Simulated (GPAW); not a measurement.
# GaN with and without local fields

GaN, hexagonal, space group P6₃mc (No. 186), with a = 3.197 Å and c = 5.207 Å. The response was computed with LDA in GPAW, with local fields in the random-phase approximation (RPA), on a mesh of 18 × 18 × 12 k-points, with Lorentzian lines of 0.20 eV full width, widened afterwards by a Gaussian of 0.30 eV to dampen the ripples of the k-mesh. The field points across the optic axis.

The dashed curve comes from the same bands and matrix elements, but takes the inner field as uniform.

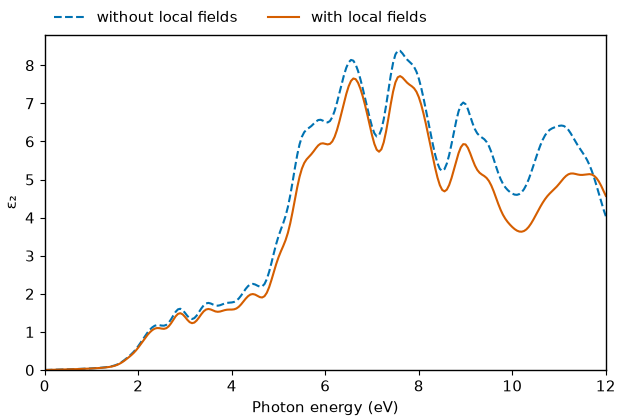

Local fields take the electrons' dielectric constant ε∞ from 6.00 to 5.60, a change of −6.7 %. Over the range shown they shrink the area under ε₂ by 12 %. The tallest peak of ε₂ stays near 7.6 eV while its height goes from 8.38 to 7.72.

Small bumps, above all near the onset, can be left over from the k-mesh. Excitons are missing, so measured absorption is stronger near its onset. LDA as a rule gives too small a gap, so direct absorption probably starts at a higher energy in the real crystal.

Measured cost of this study's runs, whether or not they are used above (GPAW, LDA, GaN, 4 atoms, cutoff 450 eV), all on 1 thread of Arm Neoverse V2, shared host:

| run | k-mesh | local-field cutoff | wall time |
| --- | --- | --- | --- |
| SCF | 9×9×5 | – | 8.7 s |
| states at fixed density | 18×18×12 | – | 3.1 min |
| dielectric function | 18×18×12 | 100 eV | 25 s |

Each time is that of one step. Some steps read the files of earlier runs, which need not all be listed here.
